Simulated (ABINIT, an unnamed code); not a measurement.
# NbC (Niobocarbide): zone-centre phonons

Aim: the zone-centre modes of NbC (Niobocarbide).

Calculated with ABINIT 10.8.3; DFT PBE, scalar-relativistic, plane waves, PseudoDojo norm-conserving pseudopotentials.

## 1. The structure

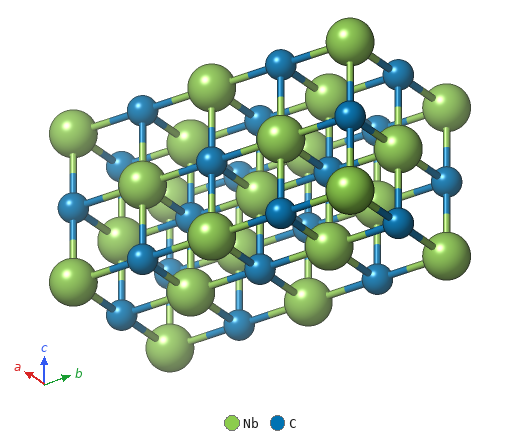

The starting structure, seen from a free direction (niobium green, carbon blue). 1×2×1 cells are drawn. This picture shows the conventional cell, with its axes. Some periodic images of atoms are drawn too.

## 2. A probe with smearing

A first run with smearing and empty bands tells whether the crystal has a gap, which decides between fixed occupations and smearing later on.

probe.abi reads:

```
# ground state
tolvrs 1.0d-08
prtden 1
prtwf 1

# basis, mesh and filling
ecut 37.0
ngkpt 8 8 8
nshiftk 1
shiftk 0.0 0.0 0.0
istwfk *1
occopt 7
tsmear 0.005
nband 15
nstep 100
diemac 9.0
prtebands 0
prtgsr 0

# cell and atoms
acell 5.971781949 5.971781949 5.971781949
rprim 
    0.0 0.7071067812 0.7071067812
    0.7071067812 0.0 0.7071067812
    0.7071067812 0.7071067812 0.0
ntypat 2
znucl 41 6
natom 2
typat 1 2
xred 
    0.0 0.0 0.0
    0.5 0.5 0.5
pp_dirpath "./pseudo"
pseudos "Nb.upf, C.upf"
```

Started as:

```sh
> OMP_NUM_THREADS=1 mpirun -n 16 abinit probe.abi > probe.log
```

Numbers of over 12 decimals in the logs are rounded to 6 here.

probe.abo, the main output file:

```text
[banners, grids, parts of the stress and lines that vanish by symmetry left out]
- input  file    -> probe.abi
- output file    -> probe.abo
- root for input  files -> probei
[...]
Symmetries : space group Fm -3 m (#225); Bravais cF (face-center cubic)
[...]
mpw =        1639          nfft =       46656          nkpt =          29
[...]
== DATASET  1 ==================================================================
[...]
-    --> not optimal distribution: autoparal keyword recommended in input file <--
[...]
cutoff_energies: {ecut:  37.0, pawecutdg:  -1.0, }
[...]
ETOT  1  -68.004197940203    -6.800E+01 1.015E-01 1.821E+03
 ETOT  2  -67.583485816433     4.207E-01 2.238E-02 4.180E+03
 ETOT  3  -68.347923754607    -7.644E-01 1.213E-02 7.834E+00
 ETOT  4  -68.348899668144    -9.759E-04 6.738E-03 3.688E+00
 ETOT  5  -68.348342736588     5.569E-04 1.845E-03 5.332E+00
[...]
ETOT  9  -68.349431117366    -7.081E-09 1.901E-05 9.241E-08
 ETOT 10  -68.349431117375    -9.621E-12 9.195E-06 8.647E-10
 At SCF step   10       vres2   =  8.65E-10 < tolvrs=  1.00E-08 =>converged.
[...]
sigma(1 1)= -9.63401909E-05  sigma(3 2)=  0.00000000E+00
  sigma(2 2)= -9.63401909E-05  sigma(3 1)=  0.00000000E+00
  sigma(3 3)= -9.63401909E-05  sigma(2 1)=  0.00000000E+00
[...]
convergence: {deltae: -9.621E-12, res2:  8.647E-10, residm:  9.195E-06, diffor: null, }
etotal    :  -6.83494311E+01
[...]
sigma(1 1)= -9.63401909E-05  sigma(3 2)=  0.00000000E+00
  sigma(2 2)= -9.63401909E-05  sigma(3 1)=  0.00000000E+00
  sigma(3 3)= -9.63401909E-05  sigma(2 1)=  0.00000000E+00
[...]
- sigma(1 1)= -2.83442627E+00  sigma(3 2)=  0.00000000E+00
- sigma(2 2)= -2.83442627E+00  sigma(3 1)=  0.00000000E+00
- sigma(3 3)= -2.83442627E+00  sigma(2 1)=  0.00000000E+00
[...]
fcart     -0.0000000000E+00 -0.0000000000E+00 -0.0000000000E+00
           strten     -9.6340190886E-05 -9.6340190886E-05 -9.6340190886E-05
================================================================================

[key lines of the parts left out:]
pressure_GPa:   2.8344E+00
```

Wall time 3.5 s (16 MPI ranks of Arm Neoverse V2, shared host); 55 s of CPU time.

Read from the output:

| Item | Value |
| --- | --- |
| volume per atom | 11.16 Å³ |
| pressure | 2.834 GPa |
| gap on the k-mesh | 0 eV |

No gap opens on this mesh, so smearing is kept; the printed pressure holds the stress of the finite basis too.

## 3. Relaxation

The harmonic expansion needs vanishing forces, and a free crystal bears no stress, so cell and atoms are brought to rest. Stress is more sensitive to the basis than forces are: the last 3 Ha under the cutoff are smoothed with ecutsm, and the cutoff is raised above that of the later runs.

relax.abi reads:

```
# relaxation
ionmov 2
optcell 2
dilatmx 1.08
ntime 40
tolmxf 1.0d-05
tolvrs 1.0d-14
prtwf 0
prtden 0
chksymtnons 0

# basis, mesh and filling
ecut 46.0
ecutsm 3.0
ngkpt 14 14 14
nshiftk 1
shiftk 0.0 0.0 0.0
istwfk *1
occopt 7
tsmear 0.01
nband 15
nstep 100
diemac 1000000.0
prtebands 0
prtgsr 0

# cell and atoms
acell 5.971781949 5.971781949 5.971781949
rprim 
    0.0 0.7071067812 0.7071067812
    0.7071067812 0.0 0.7071067812
    0.7071067812 0.7071067812 0.0
ntypat 2
znucl 41 6
natom 2
typat 1 2
xred 
    0.0 0.0 0.0
    0.5 0.5 0.5
pp_dirpath "./pseudo"
pseudos "Nb.upf, C.upf"
```

Started as:

```sh
> OMP_NUM_THREADS=1 mpirun -n 16 abinit relax.abi > relax.log
```

relax.abo, the main output file:

```text
[banners, grids, parts of the stress and lines that vanish by symmetry left out]
- input  file    -> relax.abi
- output file    -> relax.abo
- root for input  files -> relaxi
[...]
Symmetries : space group Fm -3 m (#225); Bravais cF (face-center cubic)
[...]
mpw =        2840          nfft =       64000          nkpt =         104
[...]
== DATASET  1 ==================================================================
[...]
cutoff_energies: {ecut:  46.0, pawecutdg:  -1.0, }
[...]
ETOT  1  -68.004012359675    -6.800E+01 1.337E-01 2.498E+03
 ETOT  2  -67.699141883590     3.049E-01 7.024E-02 4.837E+03
 ETOT  3  -68.348935825048    -6.498E-01 1.244E-02 1.065E+01
 ETOT  4  -68.349836441939    -9.006E-04 2.455E-02 4.936E+00
 ETOT  5  -68.349309715513     5.267E-04 8.667E-04 6.932E+00
[...]
At SCF step   12       vres2   =  4.29E-16 < tolvrs=  1.00E-14 =>converged.
[...]
sigma(1 1)= -1.23939621E-04  sigma(3 2)=  0.00000000E+00
  sigma(2 2)= -1.23939621E-04  sigma(3 1)=  0.00000000E+00
  sigma(3 3)= -1.23939621E-04  sigma(2 1)=  0.00000000E+00
[...]
convergence: {deltae: -8.669E-13, res2:  4.293E-16, residm:  1.354E-04, diffor: null, }
etotal    :  -6.83503506E+01
[...]
ETOT  1  -68.349808244433    -6.835E+01 3.473E-04 5.757E+00
[...]
At SCF step    9       vres2   =  1.45E-16 < tolvrs=  1.00E-14 =>converged.
[...]
sigma(1 1)= -7.60294784E-06  sigma(3 2)=  0.00000000E+00
  sigma(2 2)= -7.60294784E-06  sigma(3 1)=  0.00000000E+00
  sigma(3 3)= -7.60294784E-06  sigma(2 1)=  0.00000000E+00
[...]
convergence: {deltae: -4.121E-13, res2:  1.445E-16, residm:  1.085E-05, diffor: null, }
etotal    :  -6.83504605E+01
[...]
ETOT  1  -68.350458018663    -6.835E+01 1.290E-05 2.550E-02
[...]
At SCF step    8       vres2   =  2.41E-16 < tolvrs=  1.00E-14 =>converged.
[...]
sigma(1 1)= -1.14950209E-07  sigma(3 2)=  0.00000000E+00
  sigma(2 2)= -1.14950209E-07  sigma(3 1)=  0.00000000E+00
  sigma(3 3)= -1.14950209E-07  sigma(2 1)=  0.00000000E+00
[...]
convergence: {deltae: -7.105E-13, res2:  2.415E-16, residm:  2.891E-06, diffor: null, }
etotal    :  -6.83504609E+01
[...]
ETOT  1  -68.350460928510    -6.835E+01 1.661E-06 6.023E-06
[...]
ETOT  6  -68.350460929197     1.734E-12 6.808E-07 4.320E-14
 ETOT  7  -68.350460929198    -6.821E-13 2.446E-06 4.847E-17
 At SCF step    7       vres2   =  4.85E-17 < tolvrs=  1.00E-14 =>converged.
[...]
sigma(1 1)= -1.08927671E-10  sigma(3 2)=  0.00000000E+00
  sigma(2 2)= -1.08927674E-10  sigma(3 1)=  0.00000000E+00
  sigma(3 3)= -1.08927674E-10  sigma(2 1)=  0.00000000E+00
[...]
convergence: {deltae: -6.821E-13, res2:  4.847E-17, residm:  2.446E-06, diffor: null, }
etotal    :  -6.83504609E+01
[...]
At Broyd/MD step   4, gradients are converged :
[...]
sigma(1 1)= -1.08927671E-10  sigma(3 2)=  0.00000000E+00
  sigma(2 2)= -1.08927674E-10  sigma(3 1)=  0.00000000E+00
  sigma(3 3)= -1.08927674E-10  sigma(2 1)=  0.00000000E+00
[...]
- sigma(1 1)= -3.20476272E-06  sigma(3 2)=  0.00000000E+00
- sigma(2 2)= -3.20476282E-06  sigma(3 1)=  0.00000000E+00
- sigma(3 3)= -3.20476282E-06  sigma(2 1)=  0.00000000E+00
[...]
fcart     -0.0000000000E+00 -0.0000000000E+00 -0.0000000000E+00
           strten     -1.0892767070E-10 -1.0892767417E-10 -1.0892767417E-10
================================================================================

[key lines of the parts left out:]
pressure_GPa:   3.2048E-06
Total energy (etotal) [Ha]= -6.83504609291977E+01
```

Elapsed: 33 s, on 16 MPI ranks.

The steps of the relaxation:

| step | energy less that of the first step (eV) | largest force (eV/Å) | volume (Å³) |
| --- | --- | --- | --- |
| 1 | 0.0000 | 0.0000 | 22.32 |
| 2 | -0.0030 | 0.0000 | 22.56 |
| 3 | -0.0030 | 0.0000 | 22.58 |
| 4 | -0.0030 | 0.0000 | 22.58 |

| conventional cell, symmetrised | before | after | change |
| --- | --- | --- | --- |
| a (Å) | 4.469 | 4.487 | +0.4 % |
| b (Å) | 4.469 | 4.487 | +0.4 % |
| c (Å) | 4.469 | 4.487 | +0.4 % |
| volume (Å³/atom) | 11.16 | 11.29 | +1.2 % |

Final coordinates:

```xyz
2
Lattice="0.0000 2.2434 2.2434 2.2434 0.0000 2.2434 2.2434 2.2434 0.0000" Properties=species:S:1:pos:R:3 pbc="T T T"
Nb    0.0000    0.0000    0.0000
C     2.2434    2.2434    2.2434
```

This step gave:

```
volume per atom : 11.29 Å³
pressure        : 3.20e-6 GPa
```

The volume changes by +1.2 % in this run and stands +1.2 % from the first cell.

## 4. Self-consistent run for the response

First-order wavefunctions inherit every error of the ground state, hence the very tight tolvrs. Smearing stays on, as the first look found no gap above 0.3 eV.

gs.abi reads:

```
# ground state
tolvrs 1.0d-16
prtden 1
prtwf 1

# basis, mesh and filling
ecut 37.0
ngkpt 16 16 16
nshiftk 1
shiftk 0.0 0.0 0.0
istwfk *1
occopt 7
tsmear 0.01
nband 15
nstep 100
diemac 1000000.0
prtebands 0
prtgsr 0

# cell and atoms
acell 5.995477153 5.995477153 5.995477153
rprim 
    0.0 0.7071067812 0.7071067812
    0.7071067812 0.0 0.7071067812
    0.7071067812 0.7071067812 0.0
ntypat 2
znucl 41 6
natom 2
typat 1 2
xred 
    0.0 0.0 0.0
    0.5 0.5 0.5
pp_dirpath "./pseudo"
pseudos "Nb.upf, C.upf"
```

Started as:

```sh
> OMP_NUM_THREADS=1 mpirun -n 16 abinit gs.abi > gs.log
```

gs.abo, the main output file:

```text
[banners, grids, parts of the stress and lines that vanish by symmetry left out]
- input  file    -> gs.abi
- output file    -> gs.abo
- root for input  files -> gsi
[...]
Symmetries : space group Fm -3 m (#225); Bravais cF (face-center cubic)
[...]
mpw =        1676          nfft =       46656          nkpt =         145
[...]
== DATASET  1 ==================================================================
[...]
cutoff_energies: {ecut:  37.0, pawecutdg:  -1.0, }
[...]
ETOT  1  -67.999913024040    -6.800E+01 1.503E-01 1.840E+03
 ETOT  2  -67.675572717259     3.243E-01 9.292E-02 3.632E+03
 ETOT  3  -68.348681509580    -6.731E-01 1.753E-02 7.828E+00
 ETOT  4  -68.349625758866    -9.442E-04 4.232E-03 3.689E+00
 ETOT  5  -68.349067268727     5.585E-04 1.889E-03 5.256E+00
[...]
ETOT 12  -68.350158166338     2.316E-12 3.234E-04 5.426E-16
 ETOT 13  -68.350158166339    -1.890E-12 3.011E-04 2.384E-17
 At SCF step   13       vres2   =  2.38E-17 < tolvrs=  1.00E-16 =>converged.
[...]
sigma(1 1)=  2.51693894E-05  sigma(3 2)=  0.00000000E+00
  sigma(2 2)=  2.51693894E-05  sigma(3 1)=  0.00000000E+00
  sigma(3 3)=  2.51693894E-05  sigma(2 1)=  0.00000000E+00
[...]
convergence: {deltae: -1.890E-12, res2:  2.384E-17, residm:  3.011E-04, diffor: null, }
etotal    :  -6.83501582E+01
[...]
sigma(1 1)=  2.51693894E-05  sigma(3 2)=  0.00000000E+00
  sigma(2 2)=  2.51693894E-05  sigma(3 1)=  0.00000000E+00
  sigma(3 3)=  2.51693894E-05  sigma(2 1)=  0.00000000E+00
[...]
- sigma(1 1)=  7.40509002E-01  sigma(3 2)=  0.00000000E+00
- sigma(2 2)=  7.40509002E-01  sigma(3 1)=  0.00000000E+00
- sigma(3 3)=  7.40509002E-01  sigma(2 1)=  0.00000000E+00
[...]
fcart     -0.0000000000E+00 -0.0000000000E+00 -0.0000000000E+00
           strten      2.5169389386E-05  2.5169389386E-05  2.5169389386E-05
================================================================================

[key lines of the parts left out:]
pressure_GPa:  -7.4051E-01
```

It took 11 s on 16 MPI ranks.

This step gave:

| Quantity | Value |
| --- | --- |
| pressure | -0.7405 GPa |

The cell stands at -0.74 GPa: the relaxation ran with a smoothed and higher cutoff and on another k mesh.

[end of part 1 of 3]

[Host names and launcher messages were left out of these logs when they were recorded.]

[Logs are printed without paths, hosts, clocks, repeated set-up lines and the standing remarks that a program may print on its own settings, such as how far it seeks lower states.]

[Hosts, paths, dates, database ids (printed as entryN), source tags and the programs' standing remarks are cut or masked in the printed files.]
